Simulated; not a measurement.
# Single-point calculation of YAu2

System: YAu2 (I4/mmm, 3 atoms in the cell).
Method: DFT r2SCAN, scalar-relativistic, plane waves, PAW, no spin polarisation.

The structure derives from a Materials Project entry. It belongs to a series of runs on one base structure; here: as before, with the keys of group cell set back to the reference's. Figures and captions count atoms from 1; the log counts them from 0 in places.

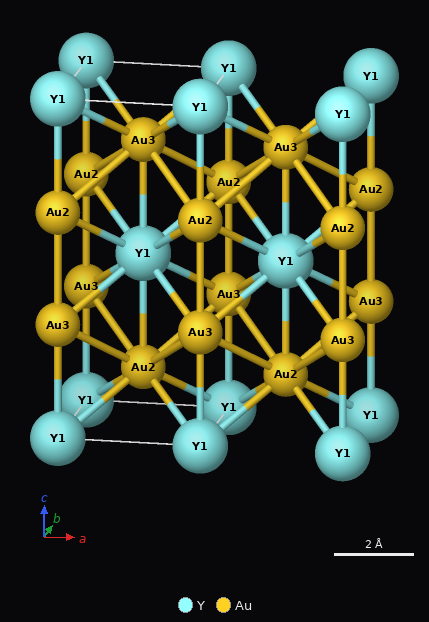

Figure 1. The structure as given in the input (ball-and-stick view of the cell 2 times as large as that of the calculation, set on its symmetry axes, repeated 2 × 1 × 1, seen slightly off an axis; atoms are numbered from 1 in the order of the input).

### Input file
```yaml
crystal:
  lattice:
    - [-1.861408174, 1.861408174, 4.515619608]
    - [1.861408174, -1.861408174, 4.515619608]
    - [1.861408174, 1.861408174, -4.515619608]
  atoms:
    - { symbol: "Y", position: [0.0, 0.0, 0.0] }
    - { symbol: Au, position: [0.66514673, 0.66514673, 0.0] }
    - { symbol: Au, position: [0.33485327, 0.33485327, 0.0] }
basis:
  ecutwfc: 500
kpoints:
  mp_grid: { grid: [4, 3, 3] }
hamiltonian:
  xc: r2scan
scf:
  occupations: { method: fermi_dirac }
  max_iter: 69
output:
  forces: true
  stress: true
  eigenvalues: true
```

Run on 1 thread of an x86-64 CPU, shared host.

Launched with:
```bash
dft run input.yaml --threads 1 --pin off --max-ram 1331MiB --backend cpu --events-out ev --progress --plain --runs-dir out
```

### Output
```
Warning: crystal.symmetry: narrowed to the stabiliser of the k-point mesh — unitary ops 16 → 2; excluded 14 operations that carry a point of the 4×3×3 mesh (shift [0, 0, 0]) off the mesh (the run samples exactly the mesh kpoints.mp_grid names, as under crystal.symmetry.detect: false, and its converged state has the mesh's symmetry, not the crystal's; ε∞, the Born charges and the force constants of a linear response (`dielectric:` by the response, `phonons.method: dfpt`) are averaged over those of the crystal's operations that the state keeps within a tolerance, where `mesh_tensors`, `unaveraged_element` or `gamma_mean_max_change_ev_ang2` stands beside them; a row that `dielectric.field_direction` solves alone is averaged likewise, with nothing beside; a Γ-centred mesh of equal divisions is mapped onto itself by every operation and keeps the whole group, as does a half-shifted one under kpoints.further_shifts: images)
Engine: dft, x86_64-unknown-linux-gnu
Pseudopotentials: kind: paw
Pseudopotential: Y, paw, valence charge 11, recommended cutoff 500 eV (meta_gga), Y.paw
Pseudopotential: Au, paw, valence charge 19, recommended cutoff 500 eV (meta_gga), Au.paw
Functional definition: r2SCAN
  parameter k0 = 0.174
  parameter k1 = 0.065
  parameter a1 = 4.9479
  exchange = r2scan_x(k0 = k0, k1 = k1, a1 = a1)
  correlation = r2scan_c
Crystal: 3 atoms, lattice volume = 62.584 Å³
Basis set: ecut = 500 eV, 1621 PW (Γ), exchange–correlation on 160×160×160 points (64 copies of the dense FFT grid, shifted against one another)
Bands: 30, of which v1, the nominal top of the filled ones, is band 25 counted from 1 (24 counted from 0)
Symmetry: 2 space group operations
k-points: 19 of 36
Non-local potential: Y, projectors of the file, l = 0: 3, l = 1: 2, l = 2: 2, l = 3: 1
Non-local potential: Au, projectors of the file, l = 0: 3, l = 1: 2, l = 2: 2, l = 3: 1
PAW form: soft (Blöchl's): semilocal exchange-correlation on the pseudo side does not see the compensation charge
PAW frozen core: Y, regenerated for the run's functional (the file was generated under x = pbe(κ = 0.804, μ = 0.2195149727645171), c = pbe(β = 0.06672455060314922))
PAW frozen core: Au, regenerated for the run's functional (the file was generated under x = pbe(κ = 0.804, μ = 0.2195149727645171), c = pbe(β = 0.06672455060314922))
PAW one-centre angular grid: Y, 590 points (default); XC on 160 Gauss nodes
PAW one-centre angular grid: Au, 590 points (default); XC on 160 Gauss nodes
Initial density: superposition of atomic densities (neutral atoms: chi_scale 0, normalization atom), corrected by the library's trained network
Initial wavefunctions: pseudopotential atomic-orbital guess
Functional: x = r2scan, c = r2scan; τ floored in thin density (d = 2e-4 eV/Å³)
SCF iter   1: F=—  HF=-30189.455984 eV  |F-HF|=—  |Δ(HF+E_count)|=         —  Δρ=1.26e-2  dr2=1.56e-1  dr2_τ=3.54e-2  ethr=1.77e-3  ⟨swp⟩=5.5  Hψ=1969  notcnv=0
preconditioner: auto → Kerker (q_TF=auto, 2.619 Å⁻¹)  [metal: Δε(μ)=0.261 eV  Ē_g=11.512 eV  σ=0.100 eV  W_gap=0.43  n_scr=14 (ndim 8)  ℏωp=26.1 eV  f_vac=0.000  D(μ)=1.04/eV (n_scr^D=2)]
SCF iter   2: F=—  HF=-30189.484206 eV  |F-HF|=—  |Δ(HF+E_count)|=   2.82e-2  Δρ=5.28e-3  dr2=3.21e-2  dr2_τ=2.68e-3  ethr=3.18e-4  ⟨swp⟩=2.3  Hψ=990  notcnv=0
SCF iter   3: F=—  HF=-30189.481186 eV  |F-HF|=—  |Δ(HF+E_count)|=   3.02e-3  Δρ=1.98e-3  dr2=3.06e-3  dr2_τ=2.39e-4  ethr=6.56e-5  ⟨swp⟩=2.3  Hψ=772  notcnv=0
SCF iter   4: F=—  HF=-30189.481515 eV  |F-HF|=—  |Δ(HF+E_count)|=   3.29e-4  Δρ=5.12e-4  dr2=2.44e-4  dr2_τ=6.99e-6  ethr=6.24e-6  ⟨swp⟩=2.8  Hψ=998  notcnv=0
SCF iter   5: F=—  HF=-30189.481576 eV  |F-HF|=—  |Δ(HF+E_count)|=   6.11e-5  Δρ=1.56e-4  dr2=1.72e-5  dr2_τ=1.41e-6  ethr=4.99e-7  ⟨swp⟩=2.0  Hψ=815  notcnv=0
SCF iter   6: F=—  HF=-30189.481573 eV  |F-HF|=—  |Δ(HF+E_count)|=   3.21e-6  Δρ=4.06e-5  dr2=1.48e-6  dr2_τ=7.59e-8  ethr=3.50e-8  ⟨swp⟩=2.0  Hψ=809  notcnv=0
SCF iter   7: F=—  HF=-30189.481574 eV  |F-HF|=—  |Δ(HF+E_count)|=   6.90e-7  Δρ=1.11e-5  dr2=1.47e-7  dr2_τ=5.72e-9  ethr=3.01e-9  ⟨swp⟩=2.0  Hψ=809  notcnv=0
SCF iter   8: F=-30189.481574 eV  HF=-30189.481574 eV  |F-HF|=6.04e-10  |Δ(HF+E_count)|=   6.64e-8  Δρ=3.30e-6  dr2=1.01e-8  dr2_τ=6.30e-10  ethr=2.04e-10  ⟨swp⟩=4.9  Hψ=1970  notcnv=0
SCF 1 converged in 8 iterations: F = -30189.481574 eV  dr2 = 1.01e-8
  greatest PAW one-centre occupation: 1.003 electrons in one spin orbital (limit 2), on the Au atom at site 2 (counted from 0), in its partial waves of l = 0
```

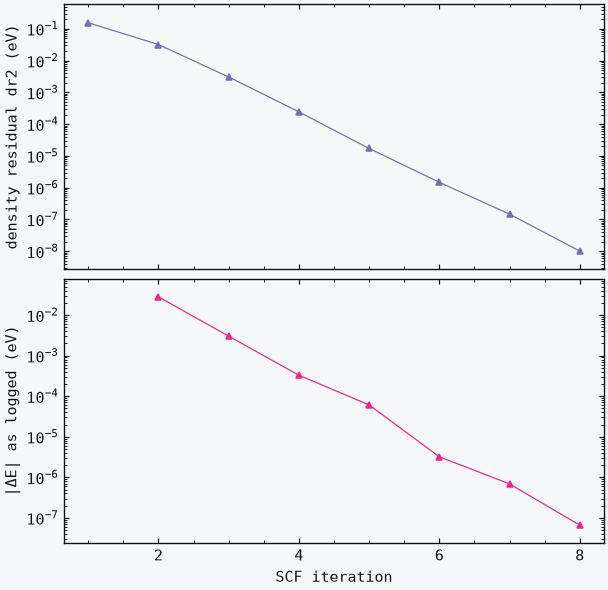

Figure 2. Convergence of the self-consistent field: density residual dr2 and size of the energy change against the SCF iteration. The residual falls at every step.

```
SCF converged after 8 iterations
Free energy (F): -30189.481574 eV
Harris-Foulkes:  -30189.481574 eV  (|F-HF|=6.04e-10)
Internal energy: -30189.444201 eV  (E = F + TS)
E sigma→0 (E₀):  -30189.462887 eV
Entropy (-TS):   -0.037373 eV (-12.458 meV/atom)
Fermi energy:    16.455861 eV
--- Per-component energies (eV) ---
  E_band       = -682.664489
  E_kinetic    = 1517.092323
  E_local      = -4769.989580  (includes V_loc(G=0)·N_el)
  E_nonlocal   = 195.600104
  E_hartree    = 1979.134864
  E_xc         = -607.117574
  E_vxc        = -840.954665  (∫ρ·V_xc dr)
  E_paw        = -22301.674118  (= ΣΔE_a)
  E_vpaw       = -797.813189  (= ΣTr[D̂ρ^β])
  E_aug_tail   = 0.001528  (compensation charges beyond the density's cutoff)
  E_vtau       = 55.134678  (kinetic-family band-sum trace: ∫τ·v_τ [+ j·A + Jᵃ·Aᵃ] dr)
  E_ewald      = -6201.985146
  E_core_change = -0.506601  (= ΣΔE_core)
  E_smearing   = -0.037373  (= −TS)
  E_closure    = -0.000000  (closes the sum)
  Σ components = -30189.481574   (vs F -30189.481574, Δ=0.00e0)
--- Forces (eV/Å), atoms counted from 1 ---
  atom   1  Y      0.00000000     0.00000000     0.00000000
  atom   2  Au     0.00763717    -0.01663837     0.03466553
  atom   3  Au    -0.00763717     0.01663837    -0.03466553
  max |Σ_I F_I| component: 0.00e0 eV/Å
--- Stress (GPa, compression-positive) ---
        2.876222       0.083974      -0.007993
        0.083974      -0.626617       0.015551
       -0.007993       0.015551      -1.914395
  P = ⅓ Tr σ = 0.1117 GPa (1.117 kbar)
--- Band table (eV; the first three rows and the last of 19) ---
  k-point 0: bands = ["-91.7852", "-91.7802", "-42.6814", "-42.6148", "-42.6148", "-42.6074", "-42.5772", "-42.5697", "-27.9126", "-7.2919", "-7.1994", "-7.1842", "7.9141", "10.5453", "11.0054", "11.1837", "11.1911", "11.5263", "11.6888", "11.6942", "11.7379", "11.7432", "12.6984", "15.3628", "17.8964", "18.0210", "18.1765", "18.1908", "20.8419", "24.5852"]
  k-point 1: bands = ["-91.7838", "-91.7815", "-42.6748", "-42.6272", "-42.6155", "-42.6115", "-42.5779", "-42.5699", "-27.8905", "-7.3540", "-7.3361", "-7.2578", "9.6323", "10.4366", "10.7722", "11.1275", "11.3148", "11.3848", "11.7728", "11.9558", "12.3702", "12.5794", "12.8403", "15.6515", "16.1056", "16.8613", "18.5682", "19.2778", "19.3550", "23.8684"]
  k-point 2: bands = ["-91.7841", "-91.7813", "-42.6760", "-42.6346", "-42.6047", "-42.5917", "-42.5861", "-42.5780", "-27.9005", "-7.3649", "-7.2717", "-7.1847", "9.5386", "10.2304", "10.6603", "10.7211", "11.0914", "11.1899", "11.8998", "11.9980", "12.0845", "12.2282", "12.7295", "14.7112", "16.7522", "17.7812", "19.3014", "19.4418", "20.3785", "21.8569"]
  k-point 18: bands = ["-91.7838", "-91.7816", "-42.6641", "-42.6368", "-42.6140", "-42.6080", "-42.5758", "-42.5688", "-27.9069", "-7.3066", "-7.2561", "-7.1772", "9.6084", "10.1080", "10.2827", "10.5749", "10.9275", "11.0379", "11.9167", "12.0597", "12.4586", "12.5143", "12.5295", "13.2226", "17.6039", "18.9094", "19.1933", "19.6928", "20.2930", "20.8102"]
```

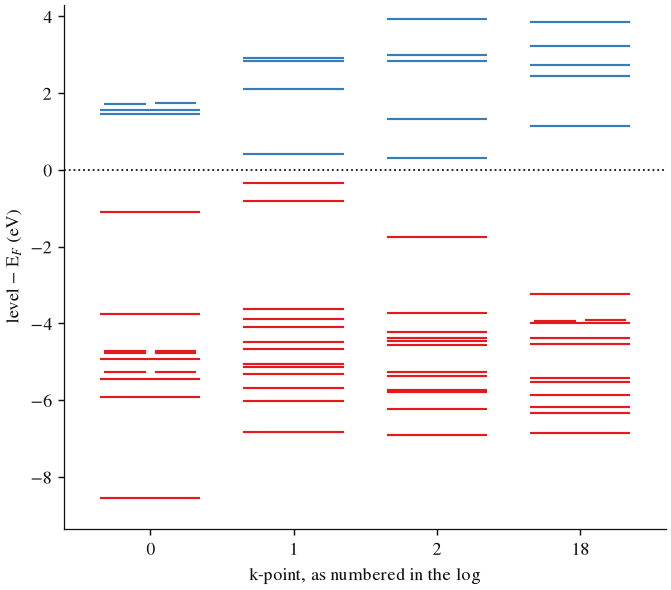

Figure 3. Kohn–Sham levels near the Fermi level (dotted) at the few k-points that the log prints; levels within 0.02 eV of each other stand side by side. The system is metallic on the full mesh.

### Summary

| quantity | value |
| --- | --- |
| outcome | converged |
| space group (tolerance 0.01 Å) | I4/mmm (139) |
| electrons treated | 49 |
| free energy | −30189.4816 eV |
| Fermi energy | 16.456 eV |
| gap on the k-point mesh | none (metallic) |
| pressure | 0.11 GPa |
| largest force (length of the vector) | 0.039 eV/Å |
| wall time | 15 s |
| peak memory | 0.64 GiB |

### Notes

The k-point mesh is coarse (a preliminary or cheap run), so energies and forces are approximate. Warnings of the run: the k-point mesh lowers the symmetry that the run can use. Spin–orbit coupling is left out, which matters for Au.
